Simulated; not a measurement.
## Ga_Li in LiF (Fm-3m), charge +1

How does the lattice of LiF (Fm-3m) respond to Ga_Li at charge +1, and which states lie at the filling edge? The model is a cell of 54 host atoms with 1 Li taken out and 1 Ga put in.

Main program and level: unnamed code; plane-wave PAW DFT, PBEsol; relaxation and single points of a defect supercell at fixed charge in a uniform background.

### Step 1. Set-up

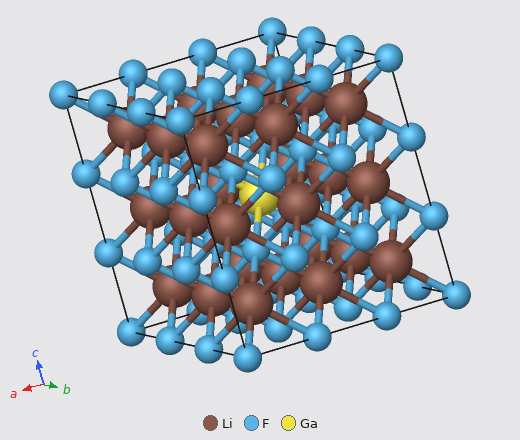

Start, viewed from a free direction; lithium brown, fluorine blue, gallium yellow. Bonds to atoms that aren't drawn are left out. Some periodic images of atoms are drawn too.

The cell holds 54 atoms: 26 Li, 27 F and 1 Ga. Cell: a = 8.499 Å, b = 8.499 Å, c = 8.499 Å, α = 60.0°, β = 60.0°, γ = 60.0°. It derives from LiF (space group Fm-3m). Nearest the centre at fractional (0.667, 0.667, 0.333): Ga51 at 0.00 Å, F32 at 2.00 Å, F34 at 2.00 Å, F28 at 2.00 Å, F44 at 2.00 Å, F46 at 2.00 Å, F50 at 2.00 Å, Li35 at 2.83 Å. The cell carries charge +1.

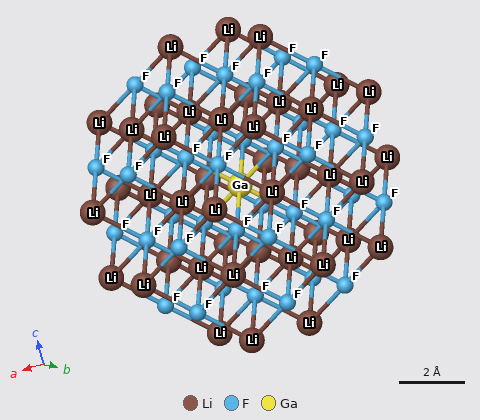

The atoms within 5 Å of the centre.

Known beforehand: the electronic dielectric constant, 2.09, and the static one, 9.46, from a response run on this crystal (DFPT, PBEsol) at that run's own cell.

The cell's shortest repeat is 8.5 Å.

Spin is on, and the cell's moment is fixed at 1 μB.

### Step 2. Relaxation, PBEsol

Random displacements of about 0.05 Å break the site symmetry at the start, so that the relaxation can reach a distorted minimum if there is one. Forces are taken at one point at (¼, ¼, ¼). The cell holds 1 electron fewer than the neutral one, with a uniform background that keeps it neutral on the whole. The electron count is odd, so at least one spin is unpaired; this run locks the moment at 1 μB.

qp1_M1.relax/input.yaml reads:

```yaml
crystal:
  lattice:
    - [0.0, 6.00988155, 6.00988155]
    - [6.00988155, 0.0, 6.00988155]
    - [6.00988155, 6.00988155, 0.0]
  atoms:
    - { symbol: Li, position: [0.0, 0.0, 0.0] }
    - { symbol: F, position: [0.16666667, 0.16666667, 0.16666667] }
    - { symbol: Li, position: [0.0, 0.0, 0.33333333] }
    - { symbol: F, position: [0.16666667, 0.16666667, 0.5] }
    - { symbol: Li, position: [0.0, 0.0, 0.66666667] }
    - { symbol: F, position: [0.16666667, 0.16666667, 0.83333333] }
    - { symbol: Li, position: [0.0, 0.33333333, 0.0] }
    - { symbol: F, position: [0.16666667, 0.5, 0.16666667] }
    - { symbol: Li, position: [0.0, 0.33333333, 0.33333333] }
    - { symbol: F, position: [0.16666667, 0.5, 0.5] }
    - { symbol: Li, position: [0.0, 0.33333333, 0.66666667] }
    - { symbol: F, position: [0.16666667, 0.5, 0.83333333] }
    - { symbol: Li, position: [0.0, 0.66666667, 0.0] }
    - { symbol: F, position: [0.16666667, 0.83333333, 0.16666667] }
    - { symbol: Li, position: [0.0, 0.66666667, 0.33333333] }
    - { symbol: F, position: [0.16666667, 0.83333333, 0.5] }
    - { symbol: Li, position: [0.0, 0.66666667, 0.66666667] }
    - { symbol: F, position: [0.16666667, 0.83333333, 0.83333333] }
    - { symbol: Li, position: [0.33333333, 0.0, 0.0] }
    - { symbol: F, position: [0.5, 0.16666667, 0.16666667] }
    - { symbol: Li, position: [0.33333333, 0.0, 0.33333333] }
    - { symbol: F, position: [0.5, 0.16666667, 0.5] }
    - { symbol: Li, position: [0.33333333, 0.0, 0.66666667] }
    - { symbol: F, position: [0.5, 0.16666667, 0.83333333] }
    - { symbol: Li, position: [0.33333333, 0.33333333, 0.0] }
    - { symbol: F, position: [0.5, 0.5, 0.16666667] }
    - { symbol: Li, position: [0.33333333, 0.33333333, 0.33333333] }
    - { symbol: F, position: [0.5, 0.5, 0.5] }
    - { symbol: Li, position: [0.33333333, 0.33333333, 0.66666667] }
    - { symbol: F, position: [0.5, 0.5, 0.83333333] }
    - { symbol: Li, position: [0.33333333, 0.66666667, 0.0] }
    - { symbol: F, position: [0.5, 0.83333333, 0.16666667] }
    - { symbol: Li, position: [0.33333333, 0.66666667, 0.33333333] }
    - { symbol: F, position: [0.5, 0.83333333, 0.5] }
    - { symbol: Li, position: [0.33333333, 0.66666667, 0.66666667] }
    - { symbol: F, position: [0.5, 0.83333333, 0.83333333] }
    - { symbol: Li, position: [0.66666667, 0.0, 0.0] }
    - { symbol: F, position: [0.83333333, 0.16666667, 0.16666667] }
    - { symbol: Li, position: [0.66666667, 0.0, 0.33333333] }
    - { symbol: F, position: [0.83333333, 0.16666667, 0.5] }
    - { symbol: Li, position: [0.66666667, 0.0, 0.66666667] }
    - { symbol: F, position: [0.83333333, 0.16666667, 0.83333333] }
    - { symbol: Li, position: [0.66666667, 0.33333333, 0.0] }
    - { symbol: F, position: [0.83333333, 0.5, 0.16666667] }
    - { symbol: Li, position: [0.66666667, 0.33333333, 0.33333333] }
    - { symbol: F, position: [0.83333333, 0.5, 0.5] }
    - { symbol: Li, position: [0.66666667, 0.33333333, 0.66666667] }
    - { symbol: F, position: [0.83333333, 0.5, 0.83333333] }
    - { symbol: Li, position: [0.66666667, 0.66666667, 0.0] }
    - { symbol: F, position: [0.83333333, 0.83333333, 0.16666667] }
    - { symbol: Ga, position: [0.66666667, 0.66666667, 0.33333333] }
    - { symbol: F, position: [0.83333333, 0.83333333, 0.5] }
    - { symbol: Li, position: [0.66666667, 0.66666667, 0.66666667] }
    - { symbol: F, position: [0.83333333, 0.83333333, 0.83333333] }
  host:
    repeats: [3, 3, 3]
    atoms:
      - { symbol: Li, position: [0.0, 0.0, 0.0] }
      - { symbol: F, position: [0.5, 0.5, 0.5] }
total_charge: 1
basis:
  ecutwfc: 420
  xc_grid: 2
hamiltonian:
  xc: pbesol
  pseudopotentials: { kind: paw, paw: { folder: soft_1 }, xc_functional: pbe }
kpoints:
  mp_grid: { grid: [1, 1, 1], shift: [0.25, 0.25, 0.25] }
magnetization:
  spin_polarized: true
  initial_magnetization: 1
  spin_locking: { lock_magnetization: hard }
scf:
  occupations: { method: fixed }
  max_iter: 60
output:
  forces: true
  charged_corrections:
    epsilon: 2.09
    static_epsilon: 9.46
    defect_position: [0.666667, 0.666667, 0.333333]
relax:
  f_tol: 0.02
  max_steps: 80
  random_displacement: { amplitude: 0.05, seed: 9422 }
checkpoint:
  write: "../qp1_M1.relax.run"
  compress: false
  write_wavefunctions: true
  write_every: 100000
```

On the command line:

```bash
$ dft run input.yaml --threads 4 --pin off --max-ram 7536MiB --backend cpu --events-out ev --progress --plain --runs-dir out
```

Numbers of over 12 decimals in the logs are rounded to 6 here.

Output:

```text
[... repeated set-up lines and file paths are left out, and long positions are rounded to six places ...]
Engine: dft, aarch64-unknown-linux-gnu
Pseudopotentials: kind: paw
Pseudopotential: Li, paw, valence charge 3, recommended cutoff 420 eV (normal), soft_1/Li.paw
Pseudopotential: F, paw, valence charge 7, recommended cutoff 420 eV (normal), soft_1/F.paw
Pseudopotential: Ga, paw, valence charge 13, recommended cutoff 420 eV (normal), soft_1/Ga.paw
Functional definition: PBEsol
  exchange = pbesol_x
  correlation = pbesol_c
Crystal: 54 atoms, lattice volume = 434.138 Å³
Basis set: ecut = 420 eV, 8441 PW (Γ), exchange–correlation on 120×120×120 points (8 copies of the dense FFT grid, shifted against one another)
Bands: 194, of which v1, the nominal top of the filled ones, is band 140 counted from 1 (139 counted from 0)
Symmetry: 1 space group operations
k-points: 1
Non-local potential: Li, projectors of the file, l = 0: 3, l = 1: 2, l = 2: 1
Non-local potential: F, projectors of the file, l = 0: 2, l = 1: 2, l = 2: 1
Non-local potential: Ga, projectors of the file, l = 0: 2, l = 1: 2, l = 2: 3, l = 3: 1
PAW form: soft (Blöchl's): semilocal exchange-correlation on the pseudo side does not see the compensation charge
PAW frozen core: F, regenerated for the run's functional, and the local potential with it (the file was generated under x = pbe(κ = 0.804, μ = 0.219515), c = pbe(β = 0.066725))
PAW frozen core: Ga, regenerated for the run's functional, and the local potential with it (the file was generated under x = pbe(κ = 0.804, μ = 0.219515), c = pbe(β = 0.066725))
PAW one-centre angular grid: Li, 110 points (default); XC on 64 Gauss nodes
PAW one-centre angular grid: F, 110 points (default); XC on 64 Gauss nodes
PAW one-centre angular grid: Ga, 590 points (default); XC on 64 Gauss nodes
Initial density: superposition of atomic densities (chi_scale 0.1, normalization cell, long waves kept (reshape's long-wave potential 0.57 eV rms))
Starting moments: Σ|m| = 1 μB on 54 of 54 sites
Initial wavefunctions: pseudopotential atomic-orbital guess
Functional: x = pbesol(κ = 0.804, μ = 0.123457), c = pbesol(β = 0.046)
SCF iter   1: F=—  HF=-30720.268708 eV  |F-HF|=—  |Δ(HF+E_count)|=         —  Δρ=4.93e-2 (↑4.22e-2 ↓4.93e-2)  dr2=2.30e1  dr2_m=2.38e-1  M=1.000 μB ∫|m|=1.107 μB  β_m=0.30  ethr=3.10e-3  ⟨swp⟩=4.0  Hψ=1195  notcnv=0  defer=102
preconditioner: auto → Resta (q_TF=auto, 2.534 Å⁻¹)  ε∞=2.8  [insulator: Δε(μ)=3.340 eV  Ē_g=19.420 eV  n_scr=112 (ndim 8)  ℏωp=26.3 eV  f_vac=0.000  ε∞_Penn≈2.8]
spin=Collinear: Resta preconditioning applied to the charge; magnetization (m = ρ↑ − ρ↓) channel mixes plain (no charge-response kernel on spin).
SCF iter   2: F=—  HF=-30717.239363 eV  |F-HF|=—  |Δ(HF+E_count)|=    3.03e0  Δρ=3.18e-2 (↑2.70e-2 ↓3.18e-2)  dr2=9.04e0  dr2_m=1.21e-1  M=1.000 μB ∫|m|=1.115 μB  β_m=0.51  ethr=3.10e-3  ⟨swp⟩=3.0  Hψ=622  notcnv=0  defer=102
SCF iter   3: F=—  HF=-30716.677835 eV  |F-HF|=—  |Δ(HF+E_count)|=   5.62e-1  Δρ=8.89e-3 (↑7.67e-3 ↓8.89e-3)  dr2=8.57e-1  dr2_m=1.06e-2  M=1.000 μB ∫|m|=1.135 μB  β_m=0.57  ethr=3.10e-3  ⟨swp⟩=2.5  Hψ=531  notcnv=0  defer=103
SCF iter   4: F=—  HF=-30716.724513 eV  |F-HF|=—  |Δ(HF+E_count)|=   4.67e-2  Δρ=2.55e-3 (↑2.55e-3 ↓2.10e-3)  dr2=4.78e-2  dr2_m=4.96e-4  M=1.000 μB ∫|m|=1.150 μB  β_m=0.78  ethr=3.07e-4  ⟨swp⟩=3.0  Hψ=528  notcnv=0  defer=104
SCF iter   5: F=—  HF=-30716.774698 eV  |F-HF|=—  |Δ(HF+E_count)|=   5.02e-2  Δρ=1.55e-3 (↑1.54e-3 ↓1.55e-3)  dr2=2.04e-2  dr2_m=7.87e-6  M=1.000 μB ∫|m|=1.151 μB  β_m=0.71  ethr=1.71e-5  ⟨swp⟩=3.0  Hψ=522  notcnv=0  defer=105
SCF iter   6: F=—  HF=-30716.769521 eV  |F-HF|=—  |Δ(HF+E_count)|=   5.18e-3  Δρ=2.32e-4 (↑2.32e-4 ↓1.84e-4)  dr2=2.58e-4  dr2_m=6.74e-6  M=1.000 μB ∫|m|=1.151 μB  β_m=0.75  ethr=7.30e-6  ⟨swp⟩=3.0  Hψ=523  notcnv=0  defer=105
SCF iter   7: F=—  HF=-30716.770466 eV  |F-HF|=—  |Δ(HF+E_count)|=   9.46e-4  Δρ=7.32e-5 (↑7.32e-5 ↓7.13e-5)  dr2=5.66e-5  dr2_m=3.76e-7  M=1.000 μB ∫|m|=1.151 μB  β_m=0.82  ethr=9.23e-8  ⟨swp⟩=2.0  Hψ=624  notcnv=0  defer=105
SCF iter   8: F=—  HF=-30716.770517 eV  |F-HF|=—  |Δ(HF+E_count)|=   5.04e-5  Δρ=4.56e-5 (↑4.56e-5 ↓4.53e-5)  dr2=1.99e-5  dr2_m=4.98e-8  M=1.000 μB ∫|m|=1.151 μB  β_m=0.70  ethr=2.03e-8  ⟨swp⟩=2.0  Hψ=508  notcnv=0  defer=105
SCF iter   9: F=-30716.770514 eV  HF=-30716.770514 eV  |F-HF|=1.67e-7  |Δ(HF+E_count)|=   2.41e-6  Δρ=6.33e-6 (↑5.60e-6 ↓6.33e-6)  dr2=2.70e-7  dr2_m=4.86e-9  M=1.000 μB ∫|m|=1.151 μB  ethr=3.58e-9  ⟨swp⟩=3.0  Hψ=900  notcnv=0
SCF 1 converged in 9 iterations: F = -30716.770514 eV  dr2 = 2.70e-7
  greatest PAW one-centre occupation: 1.000 electrons in one spin orbital (limit 2), on the Li atom at site 2 (counted from 0), in its partial waves of l = 0
relax step   1: F+E_penalty+E_count = -30716.77051447 eV  Δ(F+E_penalty+E_count) = +0.000e0 eV  max|allowed force component| = 1.463e0 eV/Å  Δτ_max = 0.0000 Å  (9 SCF iters, dr2 threshold 1.00e-5 eV, accepted)
[... the SCF cycles and remarks between the steps are left out from here to the last step ...]
relax step   2: F+E_penalty+E_count = -30717.51510097 eV  Δ(F+E_penalty+E_count) = -7.446e-1 eV  max|allowed force component| = 7.377e-1 eV/Å  Δτ_max = 0.0627 Å  (5 SCF iters, dr2 threshold 1.00e-4 eV, accepted)
relax step   3: F+E_penalty+E_count = -30717.86954191 eV  Δ(F+E_penalty+E_count) = -3.544e-1 eV  max|allowed force component| = 9.482e-2 eV/Å  Δτ_max = 0.0894 Å  (6 SCF iters, dr2 threshold 3.40e-5 eV, accepted)
relax step   4: F+E_penalty+E_count = -30717.87837346 eV  Δ(F+E_penalty+E_count) = -8.832e-3 eV  max|allowed force component| = 1.665e-2 eV/Å  Δτ_max = 0.0201 Å  (7 SCF iters, dr2 threshold 5.62e-7 eV, accepted)
iter 1 solved again at ethr=8.65e-12 eV; its pass at ethr=3.10e-3 eV (dr2=2.41e-8 eV) is discarded
SCF iter   1: F=—  HF=-30717.878373 eV  |F-HF|=—  |Δ(HF+E_count)|=         —  Δρ=1.42e-6 (↑1.36e-6 ↓1.42e-6)  dr2=2.42e-8  dr2_m=5.72e-10  M=1.000 μB ∫|m|=1.159 μB  β_m=0.30  ethr=8.65e-12  ⟨swp⟩=1.0  Hψ=930  notcnv=0  defer=100
SCF iter   2: F=-30717.878373 eV  HF=-30717.878373 eV  |F-HF|=7.62e-9  |Δ(HF+E_count)|=   5.80e-9  Δρ=1.01e-6 (↑9.77e-7 ↓1.01e-6)  dr2=1.36e-8  dr2_m=3.13e-10  M=1.000 μB ∫|m|=1.159 μB  ethr=8.65e-12  ⟨swp⟩=2.0  Hψ=675  notcnv=0
SCF 5 converged in 2 iterations: F = -30717.878373 eV  dr2 = 1.36e-8
relax step   5: F+E_penalty+E_count = -30717.87837346 eV  Δ(F+E_penalty+E_count) = -2.066e-9 eV  max|allowed force component| = 1.666e-2 eV/Å  Δτ_max = 0.0000 Å  (2 SCF iters, accepted)
NSCF: frozen V_eff on 1 k-points
the band table was solved once a step of the walk had ended and its energy, with any forces and stress, was formed, with the checks that follow a solve (1825 applications of the Hamiltonian). They found nothing against the state; [...]
SCF converged after 2 iterations
Magnetization: 1.0000 μB (140.0000 up, 139.0000 down)
Absolute magnetization: 1.0362 μB (∫|ρ↑−ρ↓|, with the PAW one-centre terms)
Spin contamination: 0.0007 ħ² per cell (⟨S²⟩ above its minimum at these occupations)
Per-site moments (μB) at R_I (Å): [(0.00178931, 0.808573), (-0.000110819, 0.799299), (8.595746278756436e-5, 0.826734), [... 51 left out ...]
Free energy (F): -30717.878373 eV
Harris-Foulkes:  -30717.878373 eV  (|F-HF|=7.62e-9)
Internal energy: -30717.878373 eV  (E = F + TS)
E sigma→0 (E₀):  -30717.878373 eV
Fermi energy:    6.215204 (↑ 6.215204, ↓ 1.388070) eV
--- Per-component energies (eV) ---
  E_band       = -3060.875979
  E_kinetic    = 5912.860715
  E_local      = -18784.150135  (includes V_loc(G=0)·N_el)
  E_nonlocal   = 1764.494062
  E_hartree    = 6936.857030
  E_xc         = -2364.784313
  E_vxc        = -3029.728901  (∫ρ·V_xc dr)
  E_paw        = -7890.792195  (= ΣΔE_a)
  E_vpaw       = -2798.090875  (= ΣTr[D̂ρ^β])
  E_aug_tail   = 0.025233  (compensation charges beyond the density's cutoff)
  E_ewald      = -16294.397701
  E_core_change = 2.008931  (= ΣΔE_core)
  E_smearing   = -0.000000  (= −TS)
  E_closure    = 0.000000  (closes the sum)
  E_deformation_potential = 16.101027  (in the stress; not in F)
  Σ components = -30717.878373   (vs F -30717.878373, Δ=0.00e0)
--- Forces (eV/Å), atoms counted from 1 ---
  atom   1  Li     0.00393611     0.00267603    -0.00050718
  atom   2  F     -0.00143604     0.00011304     0.00237630
  [... 25 atoms left out ...]
  atom  28  F      0.00191221    -0.00042442    -0.01324992
  [... 3 atoms left out ...]
  atom  32  F      0.00026255    -0.01665495    -0.00037212
  [... 1 atom left out ...]
  atom  34  F      0.00940996    -0.00074830     0.00130038
  atom  35  Li    -0.00255304    -0.00315541     0.00495748
  [... 8 atoms left out ...]
  atom  44  F     -0.01387332     0.00262168     0.00119222
  [... 1 atom left out ...]
  atom  46  F      0.00023746     0.00857598     0.00111457
  atom  47  Li    -0.00207500    -0.00301809     0.00587667
  [... 2 atoms left out ...]
  atom  50  F     -0.00140259     0.00072359     0.01259377
  atom  51  Ga     0.00315107     0.00033271     0.00342724
  [... 1 atom left out ...]
  atom  53  Li    -0.00312005    -0.00562926     0.00123306
  [... 1 atom left out ...]
  max |Σ_I F_I| component: 5.43e-5 eV/Å
--- Charged-cell corrections in eV (Makov–Payne, q = +1.000 e, ε = 9.460) ---
  F (periodic)     = -30717.878373  (uncorrected; the corrections below are reported, never added to it)
  E_corr1          = +0.290309  (monopole, q²α_M/2εL)
  F Makov-Payne    = -30717.588064  (F + E_corr1; no measured alignment; for a localised charge, not one spread in a band: unchecked)
  no potential alignment in this run, which stands beside a crystal: run the host's input off dft write-host-input, and read the two finished runs by dft place-levels (neither reads a slab, a wire or a sheet, whose cell leaves a vacuum)
--- Band table (eV) ---
  k-point 0 ↑: bands = ["-38.7165", "-38.7000", "-38.6956", "-38.6950", [... 186 left out ...] "18.7159", "18.7327", "18.9821", "19.0011"]
  k-point 0 ↓: bands = ["-38.7154", "-38.6990", "-38.6945", "-38.6940", [... 186 left out ...] "18.7409", "18.7594", "19.0551", "19.0557"]
--- Relaxed structure (5 steps of the walk, 5 accepted, 0 SCFs on fresh bases) ---
  F+E_penalty+E_count = -30717.87837346 eV   max|allowed force component| = 1.666e-2 eV/Å
  atoms:
    - { symbol: Li, position: [0.004010, 0.003238, -0.003738] }
    - { symbol: F, position: [0.166965, 0.166270, 0.166212] }
    [... 25 atoms left out ...]
    - { symbol: F, position: [0.493778, 0.492877, 0.506336] }
    [... 3 atoms left out ...]
    - { symbol: F, position: [0.493848, 0.839124, 0.160228] }
    [... 1 atom left out ...]
    - { symbol: F, position: [0.493911, 0.839575, 0.506820] }
    - { symbol: Li, position: [0.322059, 0.666260, 0.678371] }
    [... 8 atoms left out ...]
    - { symbol: F, position: [0.839855, 0.493050, 0.160147] }
    [... 1 atom left out ...]
    - { symbol: F, position: [0.840404, 0.493077, 0.506844] }
    - { symbol: Li, position: [0.667012, 0.321229, 0.678469] }
    [... 2 atoms left out ...]
    - { symbol: F, position: [0.840203, 0.839582, 0.160471] }
    - { symbol: Ga, position: [0.667040, 0.666174, 0.333479] }
    [... 1 atom left out ...]
    - { symbol: Li, position: [0.667138, 0.666251, 0.678331] }
    [... 1 atom left out ...]
```

The job ended after 35 s (4 threads of Arm Neoverse V1, shared host; peak memory 1.3 GiB; 2.2 min of CPU time).

Relaxation path:

```tsv
step	energy less that of the first step (eV)	largest force component (eV/Å)
1	0.0000	1.4629
2	-0.7446	0.7377
3	-1.0990	0.0948
4	-1.1079	0.0167
5	-1.1079	0.0167
```

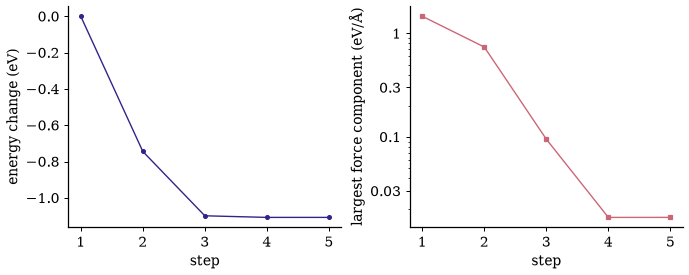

Energy and largest force along the relaxation.

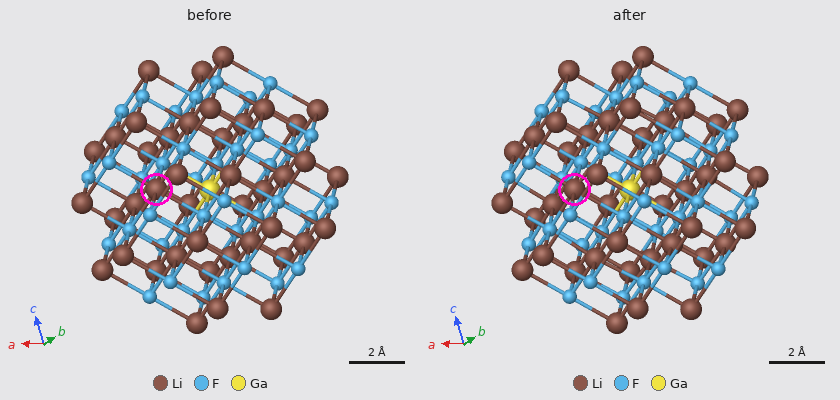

Before and after: the atoms that start within 5 Å of the centre. Li15, which moves most, is ringed if it is among them.

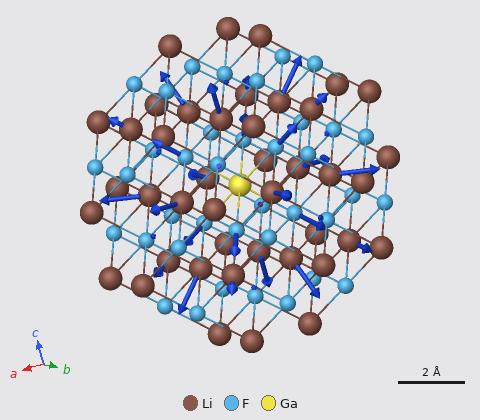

Displacements in the relaxation from the typed sites near the centre, exaggerated, the mean shift taken out; the longest in the cell stands for 0.10 Å.

The atoms that moved most (Å, from the sites as typed, ahead of the random displacement, the mean shift of all atoms taken out):

```tsv
atom	dx	dy	dz	length
Li15	0.001	0.070	0.070	0.100
Li47	0.000	0.070	-0.070	0.100
Li9	-0.070	0.070	0.000	0.099
Li39	0.070	0.001	0.071	0.099
Li49	-0.070	-0.070	-0.001	0.099
Li37	0.001	-0.070	0.070	0.099
Li33	-0.002	-0.070	-0.070	0.099
Li53	0.070	0.070	0.001	0.099
```

The largest force component ends at 0.0167 eV/Å, within the tolerance of 0.02 eV/Å. The energy fell by 1.11 eV, counted from the randomly displaced start.

Neighbours of Ga51 at the end:

```tsv
atom	distance (Å)
F32	2.082
F44	2.082
F28	2.083
F50	2.083
F46	2.084
F34	2.084
Li45	2.931
Li35	2.932
Li53	2.932
Li47	2.932
Li9	2.932
Li13	2.932
Li21	2.932
Li33	2.932
Li15	2.932
Li49	2.933
```

(Part 1 of 2 ends here.)

[Logs are printed without paths, hosts, clocks, repeated set-up lines and the standing remarks that a program may print on its own settings, such as how far it seeks lower states.]

[Hosts, paths, dates, database ids (printed as entryN), source tags and the programs' standing remarks are cut or masked in the printed files.]

[A defect's name tells the site on which it was built; relaxed atoms can leave that site.]

[For some hosts the program warned that the k-mesh of the response run may be too coarse for force constants and the static dielectric constant; such warnings are not shown here.]
